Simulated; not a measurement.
## Molecular dynamics, with input and output: BSiH$_{4}$O$_{2}$F (part 1 of 3)

The run: molecular dynamics of BSiH$_{4}$O$_{2}$F. Method and program: RKS BLYP/def2-SVP.

The geometry comes from this level: PBE0-D4/def2-TZVP. Figures and captions count atoms from 1; the log counts them from 0 in places.

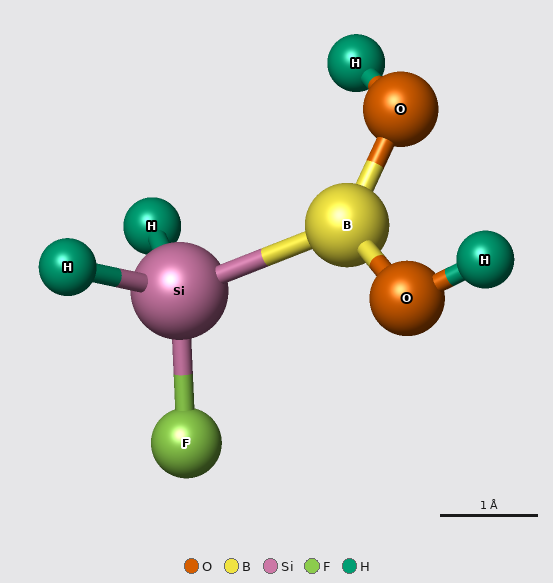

The starting structure (ball-and-stick view, seen at a tilt). Bond lengths as drawn: B–O 1.35 to 1.37 Å, B–Si 2.04 Å, F–Si 1.60 Å, H–O 0.96 Å and H–Si 1.49 Å.

Results in brief

| quantity | value |
| --- | --- |
| outcome | finished |
| mean temperature over the second half | 391 K |
| trajectory | 50 steps, 25 fs |
| ensemble | nvt_langevin |
| temperature in the input | 700 K |
| time step | 0.5 fs |
| potential energy (last step) | −15423.7443 eV |
| SCF solution under orbital rotations (last step) | stable |
| largest force (length of the vector) (last step) | 2.996 eV/Å |
| dipole moment (last step) | 2.89 D |
| hardware | 2 threads of Intel Xeon @ 2.50GHz, 15 GiB of memory available, shared host |
| wall time | 85 s (CPU time 2.7 min) |
| peak memory | 0.4 GiB |

Notes

So short a trajectory is not equilibrated. The logged temperature at the start can lie below the typed one, since it is counted over all degrees of freedom. The temperature stays far from the 700 K of the thermostat over the second half: the run isn't equilibrated.

The input
```yaml
crystal:
  periodic: [false, false, false]
  atoms:
    - {symbol: O, position_ang: [0.035119, 0.532336, 1.736887]}
    - {symbol: B, position_ang: [0.451310, 0.375189, 0.445140]}
    - {symbol: O, position_ang: [1.639791, 0.914828, 0.083791]}
    - {symbol: Si, position_ang: [-0.605322, -0.663946, -0.951036]}
    - {symbol: F, position_ang: [-0.537152, 0.055739, -2.383962]}
    - {symbol: H, position_ang: [-0.829402, 0.163891, 1.927139]}
    - {symbol: H, position_ang: [2.071204, 1.383172, 0.808206]}
    - {symbol: H, position_ang: [-0.093416, -2.051195, -1.117267]}
    - {symbol: H, position_ang: [-2.043732, -0.756214, -0.565999]}
basis:
  gaussian: {orbitals: def2-SVP}
hamiltonian: {xc: {name: BLYP}}
md: {timestep: 0.5 fs, n_steps: 50, ensemble: nvt_langevin, temperature: 700, initial_velocities: maxwell_boltzmann, friction: 0.01, seed: 648}
```

Command:
```bash
dft run in.yaml --threads 2 --pin off --events-out ev --progress --plain --max-ram 4352MiB
```

Log
```
Functional definition: BLYP
  name "BLYP"
  cite "Becke, Phys. Rev. A 38, 3098 (1988) doi:10.1103/PhysRevA.38.3098"
  cite "Lee, Yang & Parr, Phys. Rev. B 37, 785 (1988) doi:10.1103/PhysRevB.37.785"
  parameter beta = 0.0042
  parameter a = 0.04918
  parameter b = 0.132
  parameter c = 0.2533
  parameter d = 0.349
  exchange = b88_x(beta = beta)
  correlation = lyp_c(a = a, b = b, c = c, d = d)
1016 factors; their error is unknown
mean field evaluation 1: about -15414.3654 eV, gradient 7.6e1 eV
mean field evaluation 2: about -15385.0831 eV, gradient 1.5e2 eV
mean field evaluation 4: about -15424.1045 eV, gradient 6.9e0 eV
mean field evaluation 8: about -15424.2036 eV, gradient 2.4e-1 eV
mean field evaluation 16: about -15424.1465 eV, gradient 3.2e-5 eV
mean field -15424.14651820 eV, -566.8269296820 hartree, gradient 3.2e-5 eV, S^2 0.000000; 0 other end points of the search recorded, 0 dependent functions left out
the calculation of the forces begins
reference -15424.14684317 eV, -566.8269416243 hartree; 24, 24 occupied and 70, 70 virtual orbitals, 1016 factors
md step     0: t =     0.00 fs  T =   622.2 K  F+E_penalty+E_count = -15424.14651820 eV  E_kin = 0.723856 eV  (27 SCF iters)
these checks for a lower state are left out or cut short: starts, cluster_reference, orbital_swaps, neighbouring_geometries, increment
1016 factors; their error is unknown
mean field -15424.13795422 eV, -566.8266149612 hartree, gradient 1.2e-5 eV, S^2 0.000000; 0 other end points of the search recorded, 0 dependent functions left out
the calculation of the forces begins
reference -15424.13828063 eV, -566.8266269568 hartree; 24, 24 occupied and 70, 70 virtual orbitals, 1016 factors
md step     1: t =     0.50 fs  T =   666.9 K  F+E_penalty+E_count = -15424.13795422 eV  E_kin = 0.775793 eV  (30 SCF iters)
[... from here on the SCF iterations and repeated set-up lines of each step are left out, up to the last step ...]
md step     2: t =     1.00 fs  T =   650.7 K  F+E_penalty+E_count = -15424.11035175 eV  E_kin = 0.756949 eV  (30 SCF iters)
md step     3: t =     1.50 fs  T =   590.0 K  F+E_penalty+E_count = -15424.06626311 eV  E_kin = 0.686323 eV  (31 SCF iters)
md step     4: t =     2.00 fs  T =   534.7 K  F+E_penalty+E_count = -15424.01244329 eV  E_kin = 0.622069 eV  (30 SCF iters)
md step     5: t =     2.50 fs  T =   473.9 K  F+E_penalty+E_count = -15423.95594513 eV  E_kin = 0.551315 eV  (30 SCF iters)
md step     6: t =     3.00 fs  T =   413.1 K  F+E_penalty+E_count = -15423.90307683 eV  E_kin = 0.480599 eV  (30 SCF iters)
md step     7: t =     3.50 fs  T =   367.5 K  F+E_penalty+E_count = -15423.85684291 eV  E_kin = 0.427566 eV  (30 SCF iters)
md step     8: t =     4.00 fs  T =   339.0 K  F+E_penalty+E_count = -15423.81792135 eV  E_kin = 0.394390 eV  (31 SCF iters)
md step     9: t =     4.50 fs  T =   310.6 K  F+E_penalty+E_count = -15423.78838134 eV  E_kin = 0.361315 eV  (31 SCF iters)
md step    10: t =     5.00 fs  T =   288.8 K  F+E_penalty+E_count = -15423.76923345 eV  E_kin = 0.335917 eV  (30 SCF iters)
md step    11: t =     5.50 fs  T =   261.9 K  F+E_penalty+E_count = -15423.75329419 eV  E_kin = 0.304673 eV  (30 SCF iters)
md step    12: t =     6.00 fs  T =   280.5 K  F+E_penalty+E_count = -15423.73472930 eV  E_kin = 0.326313 eV  (31 SCF iters)
md step    13: t =     6.50 fs  T =   266.2 K  F+E_penalty+E_count = -15423.71327970 eV  E_kin = 0.309673 eV  (31 SCF iters)
md step    14: t =     7.00 fs  T =   257.0 K  F+E_penalty+E_count = -15423.69040989 eV  E_kin = 0.299009 eV  (30 SCF iters)
md step    15: t =     7.50 fs  T =   234.0 K  F+E_penalty+E_count = -15423.67203815 eV  E_kin = 0.272211 eV  (30 SCF iters)
md step    16: t =     8.00 fs  T =   246.9 K  F+E_penalty+E_count = -15423.67100532 eV  E_kin = 0.287256 eV  (31 SCF iters)
md step    17: t =     8.50 fs  T =   268.4 K  F+E_penalty+E_count = -15423.69170335 eV  E_kin = 0.312235 eV  (27 SCF iters)
md step    18: t =     9.00 fs  T =   330.5 K  F+E_penalty+E_count = -15423.72687302 eV  E_kin = 0.384447 eV  (31 SCF iters)
md step    19: t =     9.50 fs  T =   352.3 K  F+E_penalty+E_count = -15423.76545806 eV  E_kin = 0.409887 eV  (31 SCF iters)
md step    20: t =    10.00 fs  T =   372.9 K  F+E_penalty+E_count = -15423.79687815 eV  E_kin = 0.433795 eV  (30 SCF iters)
md step    21: t =    10.50 fs  T =   399.5 K  F+E_penalty+E_count = -15423.81522371 eV  E_kin = 0.464766 eV  (30 SCF iters)
md step    22: t =    11.00 fs  T =   422.1 K  F+E_penalty+E_count = -15423.82431351 eV  E_kin = 0.491103 eV  (31 SCF iters)
md step    23: t =    11.50 fs  T =   437.3 K  F+E_penalty+E_count = -15423.82658298 eV  E_kin = 0.508764 eV  (30 SCF iters)
md step    24: t =    12.00 fs  T =   443.5 K  F+E_penalty+E_count = -15423.82502279 eV  E_kin = 0.515912 eV  (31 SCF iters)
md step    25: t =    12.50 fs  T =   466.1 K  F+E_penalty+E_count = -15423.82713765 eV  E_kin = 0.542218 eV  (31 SCF iters)
md step    26: t =    13.00 fs  T =   479.3 K  F+E_penalty+E_count = -15423.83653529 eV  E_kin = 0.557575 eV  (31 SCF iters)
md step    27: t =    13.50 fs  T =   466.5 K  F+E_penalty+E_count = -15423.85400464 eV  E_kin = 0.542663 eV  (31 SCF iters)
md step    28: t =    14.00 fs  T =   470.3 K  F+E_penalty+E_count = -15423.87389689 eV  E_kin = 0.547102 eV  (31 SCF iters)
md step    29: t =    14.50 fs  T =   487.2 K  F+E_penalty+E_count = -15423.88611091 eV  E_kin = 0.566774 eV  (31 SCF iters)
md step    30: t =    15.00 fs  T =   496.6 K  F+E_penalty+E_count = -15423.88457501 eV  E_kin = 0.577755 eV  (31 SCF iters)
md step    31: t =    15.50 fs  T =   492.0 K  F+E_penalty+E_count = -15423.86472302 eV  E_kin = 0.572411 eV  (31 SCF iters)
md step    32: t =    16.00 fs  T =   460.6 K  F+E_penalty+E_count = -15423.82941440 eV  E_kin = 0.535814 eV  (31 SCF iters)
md step    33: t =    16.50 fs  T =   422.9 K  F+E_penalty+E_count = -15423.78833357 eV  E_kin = 0.491955 eV  (31 SCF iters)
md step    34: t =    17.00 fs  T =   383.6 K  F+E_penalty+E_count = -15423.74763111 eV  E_kin = 0.446296 eV  (31 SCF iters)
md step    35: t =    17.50 fs  T =   362.4 K  F+E_penalty+E_count = -15423.71426132 eV  E_kin = 0.421629 eV  (29 SCF iters)
md step    36: t =    18.00 fs  T =   319.1 K  F+E_penalty+E_count = -15423.68939744 eV  E_kin = 0.371206 eV  (31 SCF iters)
md step    37: t =    18.50 fs  T =   285.3 K  F+E_penalty+E_count = -15423.67055967 eV  E_kin = 0.331942 eV  (31 SCF iters)
md step    38: t =    19.00 fs  T =   274.2 K  F+E_penalty+E_count = -15423.65897663 eV  E_kin = 0.318971 eV  (31 SCF iters)
md step    39: t =    19.50 fs  T =   284.9 K  F+E_penalty+E_count = -15423.65281490 eV  E_kin = 0.331432 eV  (30 SCF iters)
md step    40: t =    20.00 fs  T =   260.1 K  F+E_penalty+E_count = -15423.64760020 eV  E_kin = 0.302566 eV  (31 SCF iters)
md step    41: t =    20.50 fs  T =   284.9 K  F+E_penalty+E_count = -15423.64579704 eV  E_kin = 0.331385 eV  (31 SCF iters)
md step    42: t =    21.00 fs  T =   303.8 K  F+E_penalty+E_count = -15423.64935196 eV  E_kin = 0.353413 eV  (31 SCF iters)
md step    43: t =    21.50 fs  T =   320.8 K  F+E_penalty+E_count = -15423.65534013 eV  E_kin = 0.373166 eV  (31 SCF iters)
md step    44: t =    22.00 fs  T =   345.0 K  F+E_penalty+E_count = -15423.66448347 eV  E_kin = 0.401299 eV  (31 SCF iters)
md step    45: t =    22.50 fs  T =   357.7 K  F+E_penalty+E_count = -15423.67880909 eV  E_kin = 0.416084 eV  (31 SCF iters)
md step    46: t =    23.00 fs  T =   380.1 K  F+E_penalty+E_count = -15423.69739596 eV  E_kin = 0.442190 eV  (31 SCF iters)
md step    47: t =    23.50 fs  T =   406.4 K  F+E_penalty+E_count = -15423.71774989 eV  E_kin = 0.472760 eV  (31 SCF iters)
md step    48: t =    24.00 fs  T =   446.8 K  F+E_penalty+E_count = -15423.73489134 eV  E_kin = 0.519725 eV  (31 SCF iters)
md step    49: t =    24.50 fs  T =   462.6 K  F+E_penalty+E_count = -15423.74376979 eV  E_kin = 0.538109 eV  (31 SCF iters)
these checks for a lower state are left out or cut short: starts, cluster_reference, orbital_swaps, neighbouring_geometries, increment
1016 factors; their error is unknown
mean field -15423.74398759 eV, -566.8121369548 hartree, gradient 1.9e-5 eV, S^2 0.000000; 0 other end points of the search recorded, 0 dependent functions left out
the calculation of the forces begins
reference -15423.74430983 eV, -566.8121487967 hartree; 24, 24 occupied and 70, 70 virtual orbitals, 1016 factors
1016 factors; their error is unknown
mean field evaluation 416: about -15423.8017 eV, gradient 1.4e-1 eV
mean field -15423.74398759 eV, -566.8121369548 hartree, gradient 1.8e-5 eV, S^2 0.000000; 1 other end points of the search recorded, 0 dependent functions left out
the calculation of the forces begins
reference -15423.74430983 eV, -566.8121487967 hartree; 24, 24 occupied and 70, 70 virtual orbitals, 1016 factors
md step    50: t =    25.00 fs  T =   448.2 K  F+E_penalty+E_count = -15423.74398759 eV  E_kin = 0.521362 eV  (29 SCF iters)
```

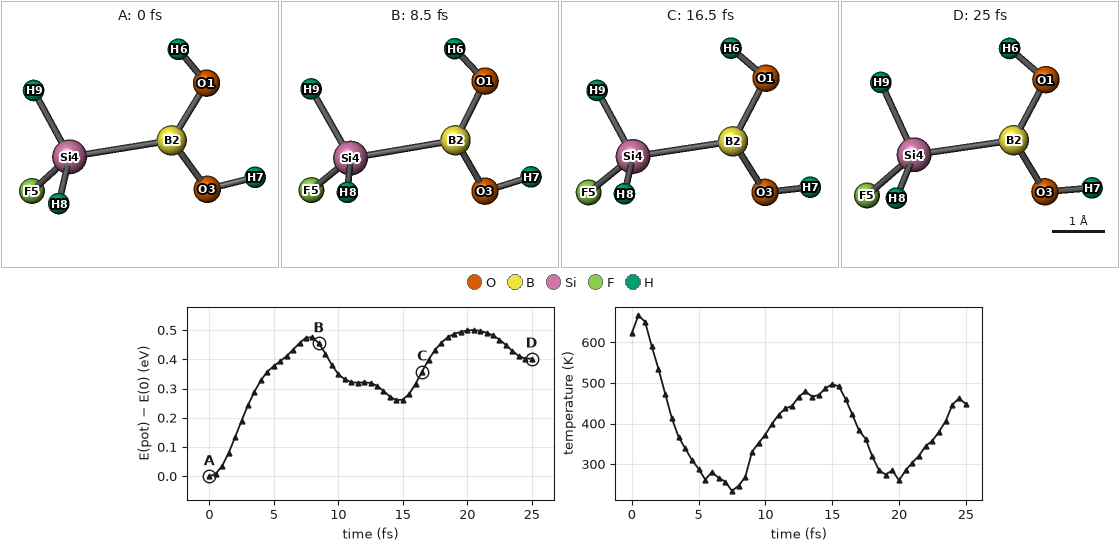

Frames of the molecular dynamics (ball-and-stick, seen at a tilt) above the curves, on which the letters mark them. The trajectory kept here has 51 frames over 25 fs. The temperature starts at 622 K, ranges from 234 to 667 K and averages 391 K over the second half. The potential energy ends 0.403 eV above its first value. After an unweighted best fit of the last frame on the first, the root-mean-square displacement is 0.15 Å.

```
Total energy: -15423.74430983 eV, -566.8121487967 hartree
Atom 0 at    -0.040833     0.515075     1.797833 Å, force     1.363535     0.298058    -1.704651 eV/Å
Atom 1 at     0.441266     0.393998     0.460210 Å, force     0.409470     0.788690     1.157686 eV/Å
Atom 2 at     1.625309     0.894539    -0.040893 Å, force    -0.689964    -0.341567     0.255180 eV/Å
Atom 3 at    -0.659068    -0.588831    -0.860098 Å, force    -1.579424     0.278069    -2.530311 eV/Å
Atom 4 at    -0.614608     0.007765    -2.514251 Å, force    -0.129259    -0.520163     2.412581 eV/Å
Atom 5 at    -0.974130     0.260671     1.793376 Å, force    -0.448729    -0.194776     0.234302 eV/Å
Atom 6 at     2.196263     1.489074     0.473491 Å, force    -0.011958     0.057028     0.509141 eV/Å
Atom 7 at    -0.327557    -2.007755    -1.055982 Å, force     0.274630    -0.567018     0.108365 eV/Å
Atom 8 at    -2.146534    -0.621367    -0.329161 Å, force     0.811699     0.201679    -0.442296 eV/Å
Dipole moment:     0.104775     0.135525     0.576797 e Å
```

Trajectory as extended XYZ (Å, eV, eV/Å), 49 of the 51 frames kept, from step=0 to step=50
```
9
Properties=species:S:1:pos:R:3:forces:R:3 step=0 time_fs=0.0 energy=-15424.14652 temperature=622.2
O     0.0351    0.5323    1.7369    0.5195   0.3589   0.3702
B     0.4513    0.3752    0.4451   -0.2428  -0.1676  -0.1746
O     1.6398    0.9148    0.0838    0.1494  -0.1739  -0.7814
Si   -0.6053   -0.6639   -0.9510    0.0307  -0.4585   1.1600
F    -0.5372    0.0557   -2.3840    0.0816   0.7013  -1.4052
H    -0.8294    0.1639    1.9271   -0.6974  -0.3015   0.1628
H     2.0712    1.3832    0.8082    0.3455   0.3754   0.5859
H    -0.0934   -2.0512   -1.1173    0.0909  -0.2922  -0.0216
H    -2.0437   -0.7562   -0.5660   -0.2774  -0.0419   0.1038
9
Properties=species:S:1:pos:R:3:forces:R:3 step=1 time_fs=0.5 energy=-15424.13795 temperature=666.9
O     0.0339    0.5321    1.7365   -0.0778   0.1466   0.6720
B     0.4562    0.3754    0.4507   -0.4716  -0.3097  -0.4271
O     1.6388    0.9124    0.0784    0.3997   0.0500  -0.4922
Si   -0.6035   -0.6611   -0.9530    0.0524  -0.5680   1.5380
F    -0.5399    0.0527   -2.3807    0.1296   0.7829  -1.6727
H    -0.8442    0.1607    1.9283   -0.0563  -0.0385  -0.0071
H     2.0670    1.3920    0.8054    0.2596   0.2491   0.3603
H    -0.0963   -2.0556   -1.0869    0.0786  -0.2610  -0.0867
H    -2.0414   -0.7445   -0.5703   -0.3142  -0.0514   0.1155
9
Properties=species:S:1:pos:R:3:forces:R:3 step=2 time_fs=1.0 energy=-15424.11035 temperature=650.7
O     0.0323    0.5312    1.7361   -0.6591  -0.0446   0.9896
B     0.4608    0.3759    0.4568   -0.6875  -0.4612  -0.7102
O     1.6377    0.9098    0.0730    0.6509   0.2982  -0.1669
Si   -0.6020   -0.6585   -0.9549    0.0613  -0.6694   1.9179
F    -0.5427    0.0496   -2.3776    0.1786   0.8617  -1.9394
H    -0.8605    0.1573    1.9293    0.5630   0.2102  -0.1697
H     2.0619    1.4014    0.8038    0.1638   0.0989   0.1049
H    -0.0996   -2.0597   -1.0558    0.0659  -0.2322  -0.1527
H    -2.0404   -0.7326   -0.5759   -0.3369  -0.0615   0.1266
9
Properties=species:S:1:pos:R:3:forces:R:3 step=3 time_fs=1.5 energy=-15424.06626 temperature=590.0
O     0.0304    0.5302    1.7356   -1.1210  -0.1809   1.2857
B     0.4649    0.3766    0.4629   -0.8793  -0.6058  -1.0065
O     1.6369    0.9073    0.0674    0.8669   0.5366   0.1602
Si   -0.6009   -0.6559   -0.9565    0.0714  -0.7784   2.2860
F    -0.5455    0.0467   -2.3745    0.2252   0.9389  -2.1999
H    -0.8751    0.1539    1.9304    1.0602   0.4054  -0.3033
H     2.0561    1.4102    0.8034    0.0809  -0.0491  -0.1442
H    -0.1023   -2.0633   -1.0255    0.0495  -0.1962  -0.2161
H    -2.0404   -0.7220   -0.5821   -0.3538  -0.0705   0.1380
9
Properties=species:S:1:pos:R:3:forces:R:3 step=4 time_fs=2.0 energy=-15424.01244 temperature=534.7
O     0.0282    0.5293    1.7352   -1.4400  -0.2621   1.5343
B     0.4687    0.3775    0.4687   -1.0373  -0.7360  -1.2891
O     1.6363    0.9051    0.0620    1.0626   0.7772   0.5005
Si   -0.6000   -0.6533   -0.9579    0.0805  -0.8987   2.6401
F    -0.5482    0.0440   -2.3716    0.2702   1.0147  -2.4551
H    -0.8866    0.1504    1.9309    1.4084   0.5413  -0.3992
H     2.0506    1.4185    0.8044   -0.0049  -0.2086  -0.4053
H    -0.1057   -2.0672   -0.9964    0.0304  -0.1485  -0.2761
H    -2.0403   -0.7112   -0.5879   -0.3700  -0.0793   0.1499
```
